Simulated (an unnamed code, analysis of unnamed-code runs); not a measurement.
# H_O in SiO2 (P3_221), charge +1

Wanted: the geometry of H_O at charge +1 in SiO2 (P3_221), and the states that it brings. We take a cell of 72 host atoms with 1 O taken out and 1 H put in.

Method: plane-wave PAW DFT, PBE; relaxation and single points of a defect supercell at fixed charge in a uniform background, in the unnamed code.

## 1. Set-up

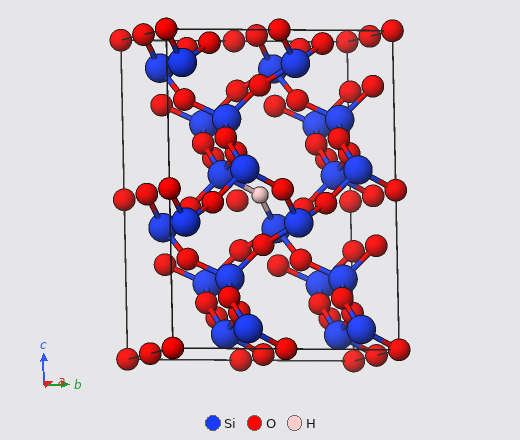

The starting structure, seen slightly off an axis (silicon blue, oxygen red, hydrogen pink). Bonds to atoms that aren't drawn are left out. Some periodic images of atoms are drawn too.

The cell holds 72 atoms: 24 Si, 47 O and 1 H. Cell: a = 10.042 Å, b = 10.042 Å, c = 11.019 Å, α = 90.0°, β = 90.0°, γ = 120.0°. It derives from SiO2 (space group P3_221). Nearest the centre at fractional (0.293, 0.421, 0.436): H5 at 0.00 Å, Si11 at 1.63 Å, Si21 at 1.63 Å, O17 at 2.63 Å, O27 at 2.65 Å, O25 at 2.65 Å, O7 at 2.65 Å, O4 at 2.68 Å. The cell carries charge +1.

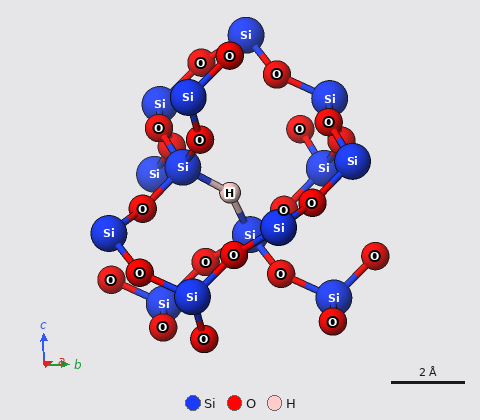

The atoms within 5 Å of the centre.

Known beforehand: the electronic dielectric constant, (2.49, 2.49, 2.52), and the static one, (4.63, 4.63, 4.85), from a response run on this crystal (DFPT, PBEsol) at that run's own cell.

The cell's shortest repeat is 10.0 Å.

## 2. Relaxing the atoms, PBE

Each atom starts 0.05 Å or so off its site in a random direction. Forces are taken at the zone centre alone. The cell holds 1 electron fewer than the neutral one, with a uniform background that keeps it neutral on the whole.

qp1.relax_smeared/input.yaml

```yaml
crystal:
  lattice:
    - [10.04163817, 0.0, 0.0]
    - [-5.02081909, 8.69631375, 0.0]
    - [0.0, 0.0, 11.01854852]
  atoms:
    - { symbol: Si, position: [0.0, 0.23823734, 0.16666667] }
    - { symbol: Si, position: [0.26176266, 0.26176266, 0.0] }
    - { symbol: Si, position: [0.23823734, 0.0, 0.33333333] }
    - { symbol: O, position: [0.07929005, 0.3720686, 0.26942524] }
    - { symbol: H, position: [0.29277855, 0.42070995, 0.43609191] }
    - { symbol: O, position: [0.1279314, 0.20722145, 0.10275858] }
    - { symbol: O, position: [0.20722145, 0.1279314, 0.39724142] }
    - { symbol: O, position: [0.42070995, 0.29277855, 0.06390809] }
    - { symbol: O, position: [0.3720686, 0.07929005, 0.23057476] }
    - { symbol: Si, position: [0.0, 0.23823734, 0.66666667] }
    - { symbol: Si, position: [0.26176266, 0.26176266, 0.5] }
    - { symbol: Si, position: [0.23823734, 0.0, 0.83333333] }
    - { symbol: O, position: [0.07929005, 0.3720686, 0.76942524] }
    - { symbol: O, position: [0.29277855, 0.42070995, 0.93609191] }
    - { symbol: O, position: [0.1279314, 0.20722145, 0.60275858] }
    - { symbol: O, position: [0.20722145, 0.1279314, 0.89724142] }
    - { symbol: O, position: [0.42070995, 0.29277855, 0.56390809] }
    - { symbol: O, position: [0.3720686, 0.07929005, 0.73057476] }
    - { symbol: Si, position: [0.0, 0.73823734, 0.16666667] }
    - { symbol: Si, position: [0.26176266, 0.76176266, 0.0] }
    - { symbol: Si, position: [0.23823734, 0.5, 0.33333333] }
    - { symbol: O, position: [0.07929005, 0.8720686, 0.26942524] }
    - { symbol: O, position: [0.29277855, 0.92070995, 0.43609191] }
    - { symbol: O, position: [0.1279314, 0.70722145, 0.10275858] }
    - { symbol: O, position: [0.20722145, 0.6279314, 0.39724142] }
    - { symbol: O, position: [0.42070995, 0.79277855, 0.06390809] }
    - { symbol: O, position: [0.3720686, 0.57929005, 0.23057476] }
    - { symbol: Si, position: [0.0, 0.73823734, 0.66666667] }
    - { symbol: Si, position: [0.26176266, 0.76176266, 0.5] }
    - { symbol: Si, position: [0.23823734, 0.5, 0.83333333] }
    - { symbol: O, position: [0.07929005, 0.8720686, 0.76942524] }
    - { symbol: O, position: [0.29277855, 0.92070995, 0.93609191] }
    - { symbol: O, position: [0.1279314, 0.70722145, 0.60275858] }
    - { symbol: O, position: [0.20722145, 0.6279314, 0.89724142] }
    - { symbol: O, position: [0.42070995, 0.79277855, 0.56390809] }
    - { symbol: O, position: [0.3720686, 0.57929005, 0.73057476] }
    - { symbol: Si, position: [0.5, 0.23823734, 0.16666667] }
    - { symbol: Si, position: [0.76176266, 0.26176266, 0.0] }
    - { symbol: Si, position: [0.73823734, 0.0, 0.33333333] }
    - { symbol: O, position: [0.57929005, 0.3720686, 0.26942524] }
    - { symbol: O, position: [0.79277855, 0.42070995, 0.43609191] }
    - { symbol: O, position: [0.6279314, 0.20722145, 0.10275858] }
    - { symbol: O, position: [0.70722145, 0.1279314, 0.39724142] }
    - { symbol: O, position: [0.92070995, 0.29277855, 0.06390809] }
    - { symbol: O, position: [0.8720686, 0.07929005, 0.23057476] }
    - { symbol: Si, position: [0.5, 0.23823734, 0.66666667] }
    - { symbol: Si, position: [0.76176266, 0.26176266, 0.5] }
    - { symbol: Si, position: [0.73823734, 0.0, 0.83333333] }
    - { symbol: O, position: [0.57929005, 0.3720686, 0.76942524] }
    - { symbol: O, position: [0.79277855, 0.42070995, 0.93609191] }
    - { symbol: O, position: [0.6279314, 0.20722145, 0.60275858] }
    - { symbol: O, position: [0.70722145, 0.1279314, 0.89724142] }
    - { symbol: O, position: [0.92070995, 0.29277855, 0.56390809] }
    - { symbol: O, position: [0.8720686, 0.07929005, 0.73057476] }
    - { symbol: Si, position: [0.5, 0.73823734, 0.16666667] }
    - { symbol: Si, position: [0.76176266, 0.76176266, 0.0] }
    - { symbol: Si, position: [0.73823734, 0.5, 0.33333333] }
    - { symbol: O, position: [0.57929005, 0.8720686, 0.26942524] }
    - { symbol: O, position: [0.79277855, 0.92070995, 0.43609191] }
    - { symbol: O, position: [0.6279314, 0.70722145, 0.10275858] }
    - { symbol: O, position: [0.70722145, 0.6279314, 0.39724142] }
    - { symbol: O, position: [0.92070995, 0.79277855, 0.06390809] }
    - { symbol: O, position: [0.8720686, 0.57929005, 0.23057476] }
    - { symbol: Si, position: [0.5, 0.73823734, 0.66666667] }
    - { symbol: Si, position: [0.76176266, 0.76176266, 0.5] }
    - { symbol: Si, position: [0.73823734, 0.5, 0.83333333] }
    - { symbol: O, position: [0.57929005, 0.8720686, 0.76942524] }
    - { symbol: O, position: [0.79277855, 0.92070995, 0.93609191] }
    - { symbol: O, position: [0.6279314, 0.70722145, 0.60275858] }
    - { symbol: O, position: [0.70722145, 0.6279314, 0.89724142] }
    - { symbol: O, position: [0.92070995, 0.79277855, 0.56390809] }
    - { symbol: O, position: [0.8720686, 0.57929005, 0.73057476] }
  host:
    repeats: [2, 2, 2]
    atoms:
      - { symbol: Si, position: [0.0, 0.47647467, 0.33333333] }
      - { symbol: Si, position: [0.52352533, 0.52352533, 0.0] }
      # ... 7 more atoms of the perfect host
total_charge: 1
basis:
  ecutwfc: 420
  xc_grid: 2
hamiltonian:
  xc: pbe
  pseudopotentials: { kind: paw, paw: { folder: soft_1 } }
kpoints:
  mp_grid: { grid: [1, 1, 1] }
scf:
  occupations: { method: fermi_dirac, width: 0.01 }
  max_iter: 100
output:
  forces: true
  charged_corrections:
    epsilon: [2.49, 2.49, 2.52]
    static_epsilon: [4.63, 4.63, 4.85]
    defect_position: [0.292779, 0.42071, 0.436092]
relax:
  f_tol: 0.01
  max_steps: 80
  random_displacement: { amplitude: 0.05, seed: 2070 }
checkpoint:
  write: "../qp1.relax_smeared.run"
  compress: false
  write_wavefunctions: true
  write_every: 100000
```

On the command line:

```console
dft run input.yaml --threads 4 --pin off --max-ram 7536MiB --backend cpu --events-out ev --progress --plain --runs-dir out
```

Numbers of over 12 decimals in the logs are rounded to 6 here.

What it wrote:

```text
[... repeated set-up lines and file paths are left out, and long positions are rounded to six places ...]
Engine: dft, aarch64-unknown-linux-gnu
Pseudopotentials: kind: paw
Pseudopotential: Si, paw, valence charge 4, recommended cutoff 420 eV (normal), soft_1/Si.paw
Pseudopotential: O, paw, valence charge 6, recommended cutoff 420 eV (normal), soft_1/O.paw
Pseudopotential: H, paw, valence charge 1, recommended cutoff 420 eV (normal), soft_1/H.paw
Functional definition: PBE
  parameter kappa = 0.804
  parameter beta = 0.066725
  exchange = pbe_x(kappa = kappa, mu = beta*pi^2/3)
  correlation = pbe_c(beta = beta)
Crystal: 72 atoms, lattice volume = 962.197 Å³
Basis set: ecut = 420 eV, 18793 PW (Γ), exchange–correlation on 144×144×150 points (8 copies of the dense FFT grid, shifted against one another)
Bands: 261, of which v1, the nominal top of the filled ones, is band 189 counted from 1 (188 counted from 0)
Symmetry: 1 space group operations
k-points: 1
Non-local potential: Si, projectors of the file, l = 0: 2, l = 1: 2, l = 2: 1
Non-local potential: O, projectors of the file, l = 0: 2, l = 1: 2, l = 2: 1
Non-local potential: H, projectors of the file, l = 0: 2, l = 1: 1
PAW form: soft (Blöchl's): semilocal exchange-correlation on the pseudo side does not see the compensation charge
PAW one-centre angular grid: Si, 110 points (default); XC on 64 Gauss nodes
PAW one-centre angular grid: O, 110 points (default); XC on 64 Gauss nodes
PAW one-centre angular grid: H, 110 points (default); XC on 64 Gauss nodes
Initial density: superposition of atomic densities (chi_scale 0.1, normalization cell, long waves kept (reshape's long-wave potential 0.26 eV rms))
Initial wavefunctions: pseudopotential atomic-orbital guess
Functional: x = pbe(κ = 0.804, μ = 0.219515), c = pbe(β = 0.066725)
SCF iter   1: F=—  HF=-42067.980718 eV  |F-HF|=—  |Δ(HF+E_count)|=         —  Δρ=1.33e-1  dr2=1.55e2  ethr=3.10e-3  ⟨swp⟩=6.0  Hψ=1163  notcnv=0  defer=38
preconditioner: auto → Resta (q_TF=auto, 2.335 Å⁻¹)  ε∞=2.7  [insulator: Δε(μ)=5.046 eV  Ē_g=17.731 eV  σ=0.010 eV  W_gap=1.00  n_scr=212 (ndim 8)  ℏωp=23.3 eV  f_vac=0.013  D(μ)=0.00/eV (n_scr^D=0)  ε∞_Penn≈2.7]
SCF iter   2: F=—  HF=-42025.288434 eV  |F-HF|=—  |Δ(HF+E_count)|=    4.27e1  Δρ=4.43e-2  dr2=7.98e0  ethr=3.10e-3  ⟨swp⟩=4.0  Hψ=625  notcnv=0  defer=68
SCF iter   3: F=—  HF=-42024.523652 eV  |F-HF|=—  |Δ(HF+E_count)|=   7.65e-1  Δρ=2.18e-2  dr2=2.58e0  ethr=2.11e-3  ⟨swp⟩=2.0  Hψ=305  notcnv=0  defer=68
SCF iter   4: F=—  HF=-42024.638374 eV  |F-HF|=—  |Δ(HF+E_count)|=   1.15e-1  Δρ=4.19e-3  dr2=1.34e-1  ethr=6.83e-4  ⟨swp⟩=2.0  Hψ=311  notcnv=0  defer=68
SCF iter   5: F=—  HF=-42024.634422 eV  |F-HF|=—  |Δ(HF+E_count)|=   3.95e-3  Δρ=1.43e-3  dr2=1.58e-2  ethr=3.56e-5  ⟨swp⟩=3.0  Hψ=390  notcnv=0  defer=68
SCF iter   6: F=—  HF=-42024.650862 eV  |F-HF|=—  |Δ(HF+E_count)|=   1.64e-2  Δρ=4.39e-4  dr2=1.72e-3  ethr=4.19e-6  ⟨swp⟩=3.0  Hψ=483  notcnv=0  defer=68
SCF iter   7: F=—  HF=-42024.652147 eV  |F-HF|=—  |Δ(HF+E_count)|=   1.28e-3  Δρ=2.21e-4  dr2=3.97e-4  ethr=4.55e-7  ⟨swp⟩=2.0  Hψ=386  notcnv=0  defer=68
SCF iter   8: F=—  HF=-42024.652221 eV  |F-HF|=—  |Δ(HF+E_count)|=   7.40e-5  Δρ=5.61e-5  dr2=3.55e-5  ethr=1.05e-7  ⟨swp⟩=2.0  Hψ=385  notcnv=0  defer=68
SCF iter   9: F=—  HF=-42024.652273 eV  |F-HF|=—  |Δ(HF+E_count)|=   5.24e-5  Δρ=2.15e-5  dr2=3.23e-6  ethr=9.39e-9  ⟨swp⟩=2.0  Hψ=382  notcnv=0  defer=68
SCF iter  10: F=-42024.652274 eV  HF=-42024.652274 eV  |F-HF|=1.14e-7  |Δ(HF+E_count)|=   1.09e-6  Δρ=1.18e-5  dr2=9.87e-7  ethr=6.61e-10  ⟨swp⟩=5.0  Hψ=922  notcnv=0
SCF 1 converged in 10 iterations: F = -42024.652274 eV  dr2 = 9.87e-7
  greatest PAW one-centre occupation: 0.864 electrons in one spin orbital (limit 2), on the O atom at site 24 (counted from 0), in its partial waves of l = 0
relax step   1: F+E_penalty+E_count = -42024.65227391 eV  Δ(F+E_penalty+E_count) = +0.000e0 eV  max|allowed force component| = 4.694e0 eV/Å  Δτ_max = 0.0000 Å  (10 SCF iters, dr2 threshold 2.50e-6 eV, accepted)
[... the SCF cycles and remarks between the steps are left out from here to the last step ...]
relax step   2: F+E_penalty+E_count = -42026.67919397 eV  Δ(F+E_penalty+E_count) = -2.027e0 eV  max|allowed force component| = 2.981e0 eV/Å  Δτ_max = 0.0841 Å  (5 SCF iters, dr2 threshold 1.00e-4 eV, accepted)
relax step   3: F+E_penalty+E_count = -42028.15483092 eV  Δ(F+E_penalty+E_count) = -1.476e0 eV  max|allowed force component| = 9.045e-1 eV/Å  Δτ_max = 0.2000 Å  (7 SCF iters, dr2 threshold 1.00e-4 eV, accepted)
relax step   4: F+E_penalty+E_count = -42028.27922458 eV  Δ(F+E_penalty+E_count) = -1.244e-1 eV  max|allowed force component| = 2.903e-1 eV/Å  Δτ_max = 0.0686 Å  (6 SCF iters, dr2 threshold 7.53e-5 eV, accepted)
relax step   5: F+E_penalty+E_count = -42028.29605703 eV  Δ(F+E_penalty+E_count) = -1.683e-2 eV  max|allowed force component| = 1.182e-1 eV/Å  Δτ_max = 0.0586 Å  (6 SCF iters, dr2 threshold 7.76e-6 eV, accepted)
relax step   6: F+E_penalty+E_count = -42028.30020802 eV  Δ(F+E_penalty+E_count) = -4.151e-3 eV  max|allowed force component| = 3.587e-2 eV/Å  Δτ_max = 0.0287 Å  (6 SCF iters, dr2 threshold 1.44e-6 eV, accepted)
relax step   7: F+E_penalty+E_count = -42028.30115336 eV  Δ(F+E_penalty+E_count) = -9.453e-4 eV  max|allowed force component| = 2.113e-2 eV/Å  Δτ_max = 0.0227 Å  (7 SCF iters, dr2 threshold 1.19e-7 eV, accepted)
relax step   8: F+E_penalty+E_count = -42028.30143689 eV  Δ(F+E_penalty+E_count) = -2.835e-4 eV  max|allowed force component| = 1.454e-2 eV/Å  Δτ_max = 0.0129 Å  (6 SCF iters, accepted)
SCF iter   1: F=—  HF=-42028.302517 eV  |F-HF|=—  |Δ(HF+E_count)|=         —  Δρ=3.76e-4  dr2=9.80e-4  ethr=2.41e-6  ⟨swp⟩=5.0  Hψ=624  notcnv=0  defer=68
SCF iter   2: F=—  HF=-42028.302255 eV  |F-HF|=—  |Δ(HF+E_count)|=   2.62e-4  Δρ=1.97e-4  dr2=2.74e-4  ethr=2.59e-7  ⟨swp⟩=2.0  Hψ=439  notcnv=0  defer=68
SCF iter   3: F=—  HF=-42028.302184 eV  |F-HF|=—  |Δ(HF+E_count)|=   7.09e-5  Δρ=5.58e-5  dr2=1.84e-5  ethr=7.25e-8  ⟨swp⟩=2.0  Hψ=362  notcnv=0  defer=68
SCF iter   4: F=—  HF=-42028.301554 eV  |F-HF|=—  |Δ(HF+E_count)|=   6.30e-4  Δρ=1.79e-5  dr2=1.62e-6  ethr=4.86e-9  ⟨swp⟩=2.0  Hψ=382  notcnv=0  defer=68
SCF iter   5: F=—  HF=-42028.301554 eV  |F-HF|=—  |Δ(HF+E_count)|=   4.81e-7  Δρ=4.70e-6  dr2=1.93e-7  ethr=4.29e-10  ⟨swp⟩=2.0  Hψ=286  notcnv=0  defer=68
SCF iter   6: F=-42028.301555 eV  HF=-42028.301555 eV  |F-HF|=8.88e-9  |Δ(HF+E_count)|=   5.61e-8  Δρ=2.02e-6  dr2=3.35e-8  ethr=2.65e-11  ⟨swp⟩=4.0  Hψ=785  notcnv=0
SCF 9 converged in 6 iterations: F = -42028.301555 eV  dr2 = 3.35e-8
relax step   9: F+E_penalty+E_count = -42028.30155454 eV  Δ(F+E_penalty+E_count) = -1.176e-4 eV  max|allowed force component| = 3.407e-3 eV/Å  Δτ_max = 0.0056 Å  (6 SCF iters, accepted)
NSCF: frozen V_eff on 1 k-points
the band table was solved once a step of the walk had ended and its energy, with any forces and stress, was formed, with the checks that follow a solve (1306 applications of the Hamiltonian). They found nothing against the state; [...]
SCF converged after 6 iterations
Free energy (F): -42028.301555 eV
Harris-Foulkes:  -42028.301555 eV  (|F-HF|=8.88e-9)
Internal energy: -42028.301555 eV  (E = F + TS)
E sigma→0 (E₀):  -42028.301555 eV
Fermi energy:    4.120961 eV
--- Per-component energies (eV) ---
  E_band       = -1835.528775
  E_kinetic    = 9132.065166
  E_local      = -24048.174897  (includes V_loc(G=0)·N_el)
  E_nonlocal   = 2978.273563
  E_hartree    = 8857.511658
  E_xc         = -4742.264169
  E_vxc        = -5470.348769  (∫ρ·V_xc dr)
  E_paw        = -19978.499437  (= ΣΔE_a)
  E_vpaw       = -2142.399923  (= ΣTr[D̂ρ^β])
  E_aug_tail   = 0.038184  (compensation charges beyond the density's cutoff)
  E_ewald      = -14227.251623
  E_smearing   = -0.000000  (= −TS)
  E_closure    = 0.000000  (closes the sum)
  E_deformation_potential = 11.122316  (in the stress; not in F)
  Σ components = -42028.301555   (vs F -42028.301555, Δ=0.00e0)
--- Forces (eV/Å), atoms counted from 1 ---
  atom   1  Si     0.00115120    -0.00083191    -0.00080260
  atom   2  Si     0.00075893    -0.00091057     0.00024463
  [... 1 atom left out ...]
  atom   4  O     -0.00044130     0.00174320     0.00264626
  atom   5  H     -0.00193781     0.00122068    -0.00298592
  [... 1 atom left out ...]
  atom   7  O      0.00113071    -0.00009560    -0.00014823
  [... 3 atoms left out ...]
  atom  11  Si    -0.00340697     0.00262233    -0.00029688
  [... 3 atoms left out ...]
  atom  15  O     -0.00166683     0.00017867    -0.00005234
  [... 1 atom left out ...]
  atom  17  O      0.00071591    -0.00019650     0.00004801
  [... 3 atoms left out ...]
  atom  21  Si     0.00115353     0.00037110     0.00003640
  [... 3 atoms left out ...]
  atom  25  O      0.00128229    -0.00315783    -0.00302256
  [... 1 atom left out ...]
  atom  27  O      0.00085453    -0.00044068     0.00019896
  [... 8 atoms left out ...]
  atom  36  O      0.00070931    -0.00058570     0.00010687
  [... 36 atoms left out ...]
  max |Σ_I F_I| component: 2.67e-5 eV/Å
--- Charged-cell corrections in eV (Makov–Payne, q = +1.000 e, ε = [4.630, 4.630, 4.850]) ---
  F (periodic)     = -42028.301555  (uncorrected; the corrections below are reported, never added to it)
  E_corr1          = +0.440601  (monopole, q²α_M/2ε̄L, of the cell on which ε is isotropic)
  F Makov-Payne    = -42027.860953  (F + E_corr1; no measured alignment; for a localised charge, not one spread in a band: unchecked)
  no potential alignment in this run, which stands beside a crystal: run the host's input off dft write-host-input, and read the two finished runs by dft place-levels (neither reads a slab, a wire or a sheet, whose cell leaves a vacuum)
--- Band table (eV) ---
  k-point 0: bands = ["-17.3709", "-17.1664", "-16.9582", "-16.9017", [... 253 left out ...] "13.4187", "13.4836", "13.5316", "13.5614"]
--- Relaxed structure (9 steps of the walk, 9 accepted, 0 SCFs on fresh bases) ---
  F+E_penalty+E_count = -42028.30155454 eV   max|allowed force component| = 3.407e-3 eV/Å
  atoms:
    - { symbol: Si, position: [-0.001267, 0.233957, 0.165242] }
    - { symbol: Si, position: [0.262632, 0.262133, -0.001134] }
    [... 1 atom left out ...]
    - { symbol: O, position: [0.080166, 0.363243, 0.275170] }
    - { symbol: H, position: [0.291020, 0.405767, 0.424215] }
    [... 1 atom left out ...]
    - { symbol: O, position: [0.213118, 0.126451, 0.396437] }
    [... 3 atoms left out ...]
    - { symbol: Si, position: [0.258771, 0.250937, 0.501758] }
    [... 3 atoms left out ...]
    - { symbol: O, position: [0.121712, 0.218762, 0.591109] }
    [... 1 atom left out ...]
    - { symbol: O, position: [0.419478, 0.303629, 0.567720] }
    [... 3 atoms left out ...]
    - { symbol: Si, position: [0.236949, 0.500737, 0.326917] }
    [... 3 atoms left out ...]
    - { symbol: O, position: [0.213684, 0.612580, 0.415150] }
    [... 1 atom left out ...]
    - { symbol: O, position: [0.376962, 0.577428, 0.233324] }
    [... 8 atoms left out ...]
    - { symbol: O, position: [0.373815, 0.581982, 0.730084] }
    [... 36 atoms left out ...]
```

Elapsed: 48 s, on 4 threads of Arm Neoverse V1, shared host; peak memory 1.1 GiB.

The steps of the relaxation:

```csv
step,energy less that of the first step (eV),largest force component (eV/Å)
1,0.0000,4.6942
2,-2.0269,2.9808
3,-3.5026,0.9045
4,-3.6270,0.2903
5,-3.6438,0.1182
6,-3.6479,0.0359
7,-3.6489,0.0211
8,-3.6492,0.0145
9,-3.6493,0.0034
```

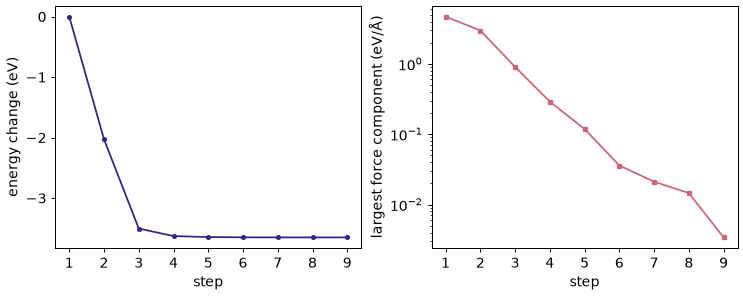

Energy and largest force along the relaxation.

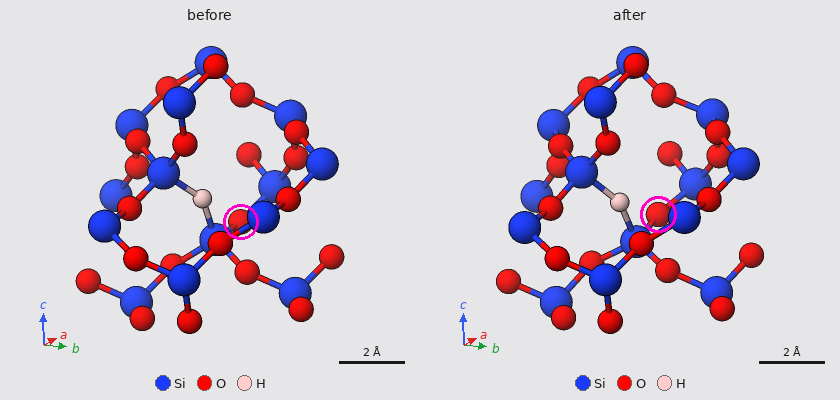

Before and after: the atoms that start within 5 Å of the centre. O25, which moves most, is ringed if it is among them.

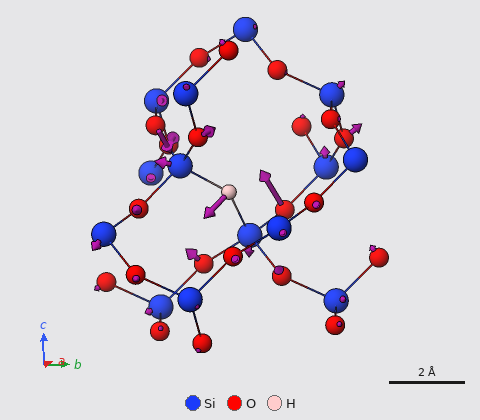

Displacements in the relaxation from the typed sites near the centre, exaggerated, the mean shift taken out; the longest in the cell stands for 0.28 Å.

The atoms that moved most (Å, from the sites as typed, ahead of the random displacement, the mean shift of all atoms taken out):

| atom | dx | dy | dz | length |
| --- | --- | --- | --- | --- |
| O25 | 0.142 | -0.141 | 0.197 | 0.281 |
| O15 | -0.120 | 0.092 | -0.129 | 0.199 |
| H5 | 0.057 | -0.138 | -0.131 | 0.199 |
| O23 | 0.018 | -0.112 | -0.086 | 0.143 |
| O53 | -0.106 | 0.048 | 0.050 | 0.127 |
| O4 | 0.053 | -0.085 | 0.063 | 0.118 |
| O51 | -0.093 | -0.027 | -0.067 | 0.118 |
| O17 | -0.067 | 0.086 | 0.042 | 0.117 |

The largest force component ends at 0.0034 eV/Å, within the tolerance of 0.01 eV/Å. The energy fell by 3.65 eV, counted from the randomly displaced start.

Neighbours of H5 at the end:

```
atom  distance (Å)
Si11         1.658
Si21         1.695
  O7         2.526
  O4         2.541
 O25         2.557
 O17         2.557
 O15         2.570
 O27         2.579
```

[end of part 1 of 2]

[Logs are printed without paths, hosts, clocks, repeated set-up lines and the standing remarks that a program may print on its own settings, such as how far it seeks lower states.]

[Hosts, paths, dates, database ids (printed as entryN), source tags and the programs' standing remarks are cut or masked in the printed files.]

[A defect's name tells the site on which it was built; relaxed atoms can leave that site.]

[For some hosts the program warned that the k-mesh of the response run may be too coarse for force constants and the static dielectric constant; such warnings are not shown here.]
